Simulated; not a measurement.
## Zr2Fe (I4/mcm): relaxation for a chemical potential

Wanted: Zr2Fe (I4/mcm) at rest, in the settings of the defect cells.

Calculated with an electronic-structure code; plane-wave PAW DFT, r2SCAN; relaxation of a reference phase for chemical potentials; PAW set soft_1.

## (1) The structure

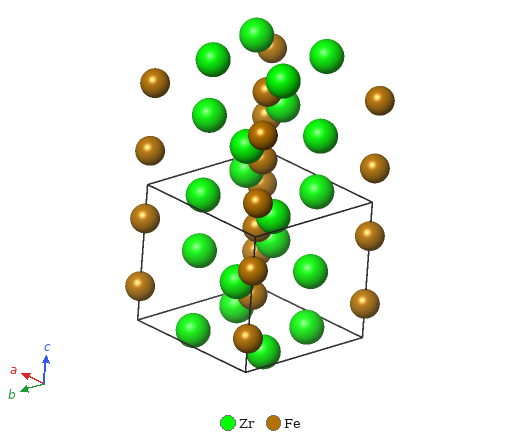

Start, viewed from a free direction; zirconium green, iron orange. 1×1×2 cells are drawn. This picture shows the conventional cell, with its axes. Some periodic images of atoms are drawn too.

## (2) Reference phase

Cell and atoms are relaxed together, until forces and stress fall under their thresholds.

r2scan/input.yaml

```yaml
crystal:
  lattice:
    - [-3.1110297, 3.1110297, 2.8745817]
    - [3.1110297, -3.1110297, 2.8745817]
    - [3.1110297, 3.1110297, -2.8745817]
  atoms:
    - { symbol: Zr, position: [0.68084947, 0.18084947, 0.86169894] }
    - { symbol: Zr, position: [0.81915053, 0.68084947, 0.5] }
    - { symbol: Zr, position: [0.18084947, 0.31915053, 0.5] }
    - { symbol: Zr, position: [0.31915053, 0.81915053, 0.13830106] }
    - { symbol: Fe, position: [0.25, 0.25, 0.0] }
    - { symbol: Fe, position: [0.75, 0.75, 0.0] }
basis:
  ecutwfc: 500
  xc_grid: 2
hamiltonian:
  xc: r2scan
  pseudopotentials: { kind: paw, paw: { folder: soft_1 } }
kpoints:
  mp_grid: { grid: [9, 9, 9] }
scf:
  occupations: { method: fermi_dirac, width: 0.05 }
  max_iter: 150
output:
  forces: true
  stress: true
relax:
  f_tol: 0.01
  max_steps: 60
  cell: {}
checkpoint:
  write: "../r2scan.run"
  compress: false
  write_wavefunctions: false
  write_every: 100000
```

The run is started by

```console
dft run input.yaml --threads 4 --pin off --max-ram 6594MiB --backend cpu --events-out ev --progress --plain --runs-dir out
```

Numbers of over 12 decimals in the logs are rounded to 6 here.

Output:

```text
[... repeated set-up lines and file paths are left out, and long positions are rounded to six places ...]
Engine: dft, aarch64-unknown-linux-gnu
Pseudopotentials: kind: paw
Pseudopotential: Zr, paw, valence charge 12, recommended cutoff 500 eV (meta_gga), soft_1/Zr.paw
Pseudopotential: Fe, paw, valence charge 16, recommended cutoff 500 eV (meta_gga), soft_1/Fe.paw
Functional definition: r2SCAN
  parameter k0 = 0.174
  parameter k1 = 0.065
  parameter a1 = 4.9479
  exchange = r2scan_x(k0 = k0, k1 = k1, a1 = a1)
  correlation = r2scan_c
Crystal: 6 atoms, lattice volume = 111.287 Å³
Basis set: ecut = 500 eV, 2863 PW (Γ), exchange–correlation on 80×80×80 points (8 copies of the dense FFT grid, shifted against one another)
Bands: 48, of which v1, the nominal top of the filled ones, is band 40 counted from 1 (39 counted from 0)
Symmetry: 16 space group operations
Space group: I4/mcm (ITA 140), of the structure as read, at distance tolerance 4.8e-5 Å
k-points: 75 of 729
Non-local potential: Zr, projectors of the file, l = 0: 3, l = 1: 2, l = 2: 2, l = 3: 1
Non-local potential: Fe, projectors of the file, l = 0: 3, l = 1: 2, l = 2: 3, l = 3: 1
PAW form: soft (Blöchl's): semilocal exchange-correlation on the pseudo side does not see the compensation charge
PAW frozen core: Zr, regenerated for the run's functional (the file was generated under x = pbe(κ = 0.804, μ = 0.219515), c = pbe(β = 0.066725))
PAW frozen core: Fe, regenerated for the run's functional (the file was generated under x = pbe(κ = 0.804, μ = 0.219515), c = pbe(β = 0.066725))
PAW one-centre angular grid: Zr, 590 points (default); XC on 160 Gauss nodes
PAW one-centre angular grid: Fe, 590 points (default); XC on 160 Gauss nodes
Initial density: superposition of atomic densities (chi_scale 0.1, normalization cell, long waves kept (reshape's long-wave potential 0.00 eV rms))
Initial wavefunctions: pseudopotential atomic-orbital guess
Functional: x = r2scan, c = r2scan; τ floored in thin density (d = 2e-4 eV/Å³)
SCF iter   1: F=—  HF=-25752.471526 eV  |F-HF|=—  |Δ(HF+E_count)|=         —  Δρ=1.01e-1  dr2=8.38e0  dr2_τ=1.07e-1  ethr=3.10e-3  ⟨swp⟩=5.4  Hψ=12406  notcnv=0
preconditioner: auto → Kerker (q_TF=auto, 2.582 Å⁻¹)  [metal: Δε(μ)=0.008 eV  Ē_g=3.278 eV  σ=0.050 eV  W_gap=0.04  n_scr=34 (ndim 8)  ℏωp=19.9 eV  f_vac=0.000  D(μ)=5.76/eV (n_scr^D=54)]
SCF iter   2: F=—  HF=-25756.229870 eV  |F-HF|=—  |Δ(HF+E_count)|=    3.76e0  Δρ=2.25e-1  dr2=6.82e1  dr2_τ=7.51e-1  ethr=3.10e-3  ⟨swp⟩=3.3  Hψ=9261  notcnv=0  defer=7  recentre
SCF iter   3: F=—  HF=-25751.977539 eV  |F-HF|=—  |Δ(HF+E_count)|=    4.25e0  Δρ=4.01e-2  dr2=1.56e0  dr2_τ=1.99e-2  ethr=3.10e-3  ⟨swp⟩=3.0  Hψ=8284  notcnv=0  defer=11
SCF iter   4: F=—  HF=-25751.851923 eV  |F-HF|=—  |Δ(HF+E_count)|=   1.26e-1  Δρ=2.38e-2  dr2=6.71e-1  dr2_τ=2.43e-2  ethr=1.95e-3  ⟨swp⟩=2.1  Hψ=4706  notcnv=0  defer=17
SCF iter   5: F=—  HF=-25751.780371 eV  |F-HF|=—  |Δ(HF+E_count)|=   7.16e-2  Δρ=1.65e-2  dr2=3.80e-1  dr2_τ=7.51e-3  ethr=8.38e-4  ⟨swp⟩=3.4  Hψ=6870  notcnv=0  defer=17
SCF iter   6: F=—  HF=-25751.770597 eV  |F-HF|=—  |Δ(HF+E_count)|=   9.77e-3  Δρ=4.19e-3  dr2=3.42e-2  dr2_τ=7.82e-4  ethr=4.75e-4  ⟨swp⟩=2.2  Hψ=4675  notcnv=0  defer=16
SCF iter   7: F=—  HF=-25751.771439 eV  |F-HF|=—  |Δ(HF+E_count)|=   8.41e-4  Δρ=5.78e-3  dr2=4.92e-2  dr2_τ=5.45e-4  ethr=4.28e-5  ⟨swp⟩=1.9  Hψ=3869  notcnv=0  defer=15
SCF iter   8: F=—  HF=-25751.768954 eV  |F-HF|=—  |Δ(HF+E_count)|=   2.49e-3  Δρ=7.70e-4  dr2=8.93e-4  dr2_τ=1.13e-5  ethr=4.28e-5  ⟨swp⟩=1.5  Hψ=3658  notcnv=0  defer=15
SCF iter   9: F=—  HF=-25751.768937 eV  |F-HF|=—  |Δ(HF+E_count)|=   1.63e-5  Δρ=1.11e-4  dr2=1.13e-5  dr2_τ=4.34e-7  ethr=1.12e-6  ⟨swp⟩=1.4  Hψ=3741  notcnv=0  defer=14
SCF iter  10: F=—  HF=-25751.768946 eV  |F-HF|=—  |Δ(HF+E_count)|=   8.28e-6  Δρ=4.22e-5  dr2=1.87e-6  dr2_τ=4.51e-8  ethr=1.41e-8  ⟨swp⟩=2.0  Hψ=4788  notcnv=0  defer=14
SCF iter  11: F=-25751.768946 eV  HF=-25751.768946 eV  |F-HF|=9.08e-9  |Δ(HF+E_count)|=   1.01e-7  Δρ=5.68e-6  dr2=3.95e-8  dr2_τ=1.40e-9  ethr=1.25e-10  ⟨swp⟩=3.1  Hψ=14617  notcnv=0
SCF 1 converged in 11 iterations: F = -25751.768946 eV  dr2 = 3.95e-8
  greatest PAW one-centre occupation: 1.005 electrons in one spin orbital (limit 2), on the Zr atom at site 3 (counted from 0), in its partial waves of l = 0
relax step   1: F+E_penalty+E_count = -25751.76894581 eV  Δ(F+E_penalty+E_count) = +0.000e0 eV  max|allowed force component| = 6.917e-3 eV/Å  Δτ_max = 0.0000 Å  P = +0.147 GPa  Ω = 111.287 Å³  (11 SCF iters, dr2 threshold 1.00e-7 eV, accepted)
[... the SCF cycles and remarks between the steps are left out from here to the last step ...]
relax step   2: F+E_penalty+E_count = -25751.76638835 eV  Δ(F+E_penalty+E_count) = +2.557e-3 eV  max|allowed force component| = 6.503e-2 eV/Å  Δτ_max = 0.0104 Å  P = -0.296 GPa  Ω = 111.788 Å³  energy of the carried Pulay correction = -3.313e-4 eV  (10 SCF iters, dr2 threshold 1.10e-7 eV, rejected (line search))
relax step   3: F+E_penalty+E_count = -25751.76898558 eV  Δ(F+E_penalty+E_count) = -3.976e-5 eV  max|allowed force component| = 2.172e-3 eV/Å  Δτ_max = 0.0013 Å  P = +0.023 GPa  Ω = 111.405 Å³  energy of the carried Pulay correction = -7.877e-5 eV  (13 SCF iters, accepted)
Initial wavefunctions: pseudopotential atomic-orbital guess (no wavefunctions were taken with the density)
iter 1 solved again at ethr=8.93e-7 eV; its pass at ethr=3.10e-3 eV (dr2=7.14e-4 eV) is discarded
SCF iter   1: F=—  HF=-25751.769064 eV  |F-HF|=—  |Δ(HF+E_count)|=         —  Δρ=4.38e-6  dr2=3.92e-9  dr2_τ=1.50e-8  ethr=8.93e-7  ⟨swp⟩=3.0  Hψ=20385  notcnv=0
eigensolver tolerance schedule: the retry pair's looser diagonalisation over-reported the residual by 182287.82 of it (diagonalisation noise at an unbounded share of the residual, at the tolerance the schedule requests for it); [...]
SCF iter   2: F=—  HF=-25751.769064 eV  |F-HF|=—  |Δ(HF+E_count)|=   3.47e-7  Δρ=2.51e-6  dr2=4.08e-9  dr2_τ=1.07e-9  ethr=4.90e-12  ⟨swp⟩=3.6  Hψ=9988  notcnv=0
SCF iter   3: F=—  HF=-25751.769064 eV  |F-HF|=—  |Δ(HF+E_count)|=   2.75e-9  Δρ=5.13e-6  dr2=3.31e-8  dr2_τ=6.48e-10  ethr=4.90e-12  ⟨swp⟩=2.0  Hψ=4799  notcnv=0  recentre
SCF iter   4: F=—  HF=-25751.769064 eV  |F-HF|=—  |Δ(HF+E_count)|=   1.69e-9  Δρ=1.40e-6  dr2=2.16e-9  dr2_τ=8.25e-11  ethr=4.90e-12  ⟨swp⟩=2.0  Hψ=6147  notcnv=0
SCF iter   5: F=—  HF=-25751.769064 eV  |F-HF|=—  |Δ(HF+E_count)|=  4.00e-11  Δρ=3.25e-7  dr2=1.17e-10  dr2_τ=5.12e-12  ethr=2.69e-12  ⟨swp⟩=2.0  Hψ=3892  notcnv=0
SCF iter   6: F=-25751.769064 eV  HF=-25751.769064 eV  |F-HF|=1.46e-11  |Δ(HF+E_count)|=  2.91e-11  Δρ=6.39e-8  dr2=3.97e-12  dr2_τ=3.88e-13  ethr=1.00e-12  ⟨swp⟩=4.0  Hψ=11088  notcnv=0
SCF 4 converged in 6 iterations: F = -25751.769064 eV  dr2 = 3.97e-12
relax step   4: F+E_penalty+E_count = -25751.76906394 eV  Δ(F+E_penalty+E_count) = -7.836e-5 eV  max|allowed force component| = 2.175e-3 eV/Å  Δτ_max = 0.0000 Å  P = +0.023 GPa  Ω = 111.405 Å³  stress off target by 3.34e-2 GPa  SCF on the basis re-selected at this cell (its energy is not comparable with the rows above)  (6 SCF iters)
basis re-selected at this cell: Δ(F+E_penalty+E_count) = -7.836e-5 eV, ΔP = +0.000 GPa vs the last step (what re-selecting the basis moved, of the pressure what is left beyond the Pulay correction that the steps carried, after the strain that the cell walked [...]
SCF converged after 6 iterations
Free energy (F): -25751.769064 eV
Harris-Foulkes:  -25751.769064 eV  (|F-HF|=1.46e-11)
Internal energy: -25751.731031 eV  (E = F + TS)
E sigma→0 (E₀):  -25751.750047 eV
Entropy (-TS):   -0.038033 eV (-6.339 meV/atom)
Fermi energy:    15.200529 eV
--- Per-component energies (eV) ---
  E_band       = -912.511076
  E_kinetic    = 1935.821547
  E_local      = -8160.931357  (includes V_loc(G=0)·N_el)
  E_nonlocal   = 880.717178
  E_hartree    = 3284.182847
  E_xc         = -807.371326
  E_vxc        = -1124.606227  (∫ρ·V_xc dr)
  E_paw        = -14714.417062  (= ΣΔE_a)
  E_vpaw       = -1083.131083  (= ΣTr[D̂ρ^β])
  E_aug_tail   = -0.002297  (compensation charges beyond the density's cutoff)
  E_vtau       = 71.255289  (kinetic-family band-sum trace: ∫τ·v_τ [+ j·A + Jᵃ·Aᵃ] dr)
  E_ewald      = -8168.492645
  E_core_change = -1.237915  (= ΣΔE_core)
  E_smearing   = -0.038033  (= −TS)
  E_closure    = 0.000000  (closes the sum)
  Σ components = -25751.769064   (vs F -25751.769064, Δ=0.00e0)
--- Forces (eV/Å), atoms counted from 1 ---
  atom   1  Zr    -0.00217483    -0.00217483     0.00000000
  atom   2  Zr    -0.00217483     0.00217483    -0.00000000
  atom   3  Zr     0.00217483    -0.00217483    -0.00000000
  atom   4  Zr     0.00217483     0.00217483     0.00000000
  atom   5  Fe     0.00000000    -0.00000000     0.00000000
  atom   6  Fe     0.00000000     0.00000000     0.00000000
  max |Σ_I F_I| component: 1.13e-16 eV/Å
--- Stress (GPa, compression-positive) ---
        0.033427       0.000000       0.000000
        0.000000       0.033427      -0.000000
        0.000000       0.000000       0.002073
  P = ⅓ Tr σ = 0.0230 GPa (0.230 kbar)
--- Relaxed structure (3 steps of the walk, 2 accepted, 1 SCFs on fresh bases) ---
  F+E_penalty+E_count = -25751.76906394 eV   max|allowed force component| = 2.175e-3 eV/Å   (the final SCF, on the basis selected at the relaxed cell)
  cell:  # Å, volume = 111.4055 Å³
    - [-3.112906, 3.112906, 2.874184]
    - [3.112906, -3.112906, 2.874184]
    - [3.112906, 3.112906, -2.874184]
  atoms:
    - { symbol: Zr, position: [0.681002, 0.181002, 0.862004] }
    - { symbol: Zr, position: [0.818998, 0.681002, 0.500000] }
    - { symbol: Zr, position: [0.181002, 0.318998, 0.5] }
    - { symbol: Zr, position: [0.318998, 0.818998, 0.137996] }
    - { symbol: Fe, position: [0.25, 0.25, 0] }
    - { symbol: Fe, position: [0.750000, 0.750000, 0] }
```

It took 43 s on 4 threads of Arm Neoverse V2, shared host; peak memory 0.79 GiB.

This run has no spin polarisation, although Fe can carry a moment.

Little changed from the start: no atom moved by 0.005 Å and no cell edge by 0.1 %.

Numbers from this step:

- energy per atom on the program's zero: -4291.9583 eV

## (3) Summary of results

```
formation energy from Zr (hcp) and Fe (bcc) : 0.039 eV/atom
volume per atom, start and end              : 18.55 and 18.57 Å³
cell vectors at the end, lengths            : 5.257, 5.257, 5.257 Å
```

What this shows: The energy per atom is on the program's own zero and has a meaning only in differences between runs alike.

[Logs are printed without paths, hosts, clocks, repeated set-up lines and the standing remarks that a program may print on its own settings, such as how far it seeks lower states.]

[Elemental Th, Pa, Ac and Ra were run at their measured lattice, without relaxation.]

[Hosts, paths, dates, database ids (printed as entryN), source tags and the programs' standing remarks are cut or masked in the printed files.]
